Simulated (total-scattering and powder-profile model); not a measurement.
# What X-rays and neutrons weigh differently in MnCu₂SiSe₄

MnCu₂SiSe₄ (space group Pmn2₁, No. 31), a = 7.944 Å, b = 6.783 Å and c = 6.567 Å (computed by DFT). Both functions were computed from this structure, cut at Q = 20 Å⁻¹.

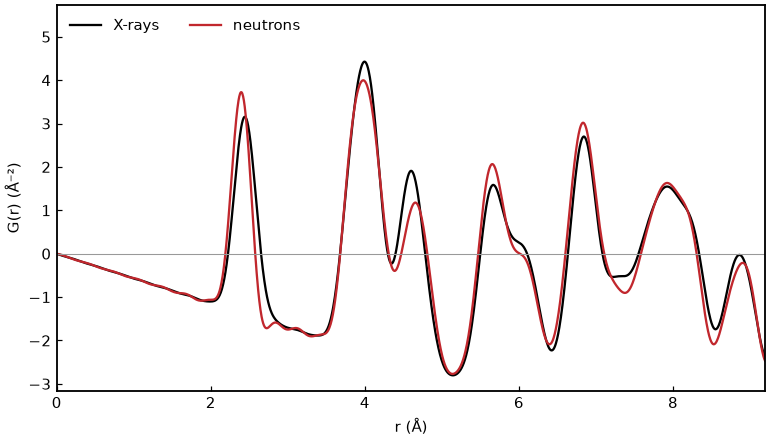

Every pair of atoms contributes at the same distance to both curves, but not with the same weight, since it counts by the product of what both atoms scatter. Mn–Se pairs, nearest at 2.51 Å, have a weight of 1.00 with X-rays and −0.83 with neutrons (1 would be a pair of average scatterers). With a negative weight such pairs lower the curve where they lie. X-rays weigh atoms by their electrons (Se 34, Cu 29, Mn 25 and Si 14), neutrons by nuclear scattering lengths (Se 8.0 fm, Cu 7.7 fm, Mn −3.7 fm and Si 4.1 fm). The run says nothing on whether this crystal structure is the stable one.
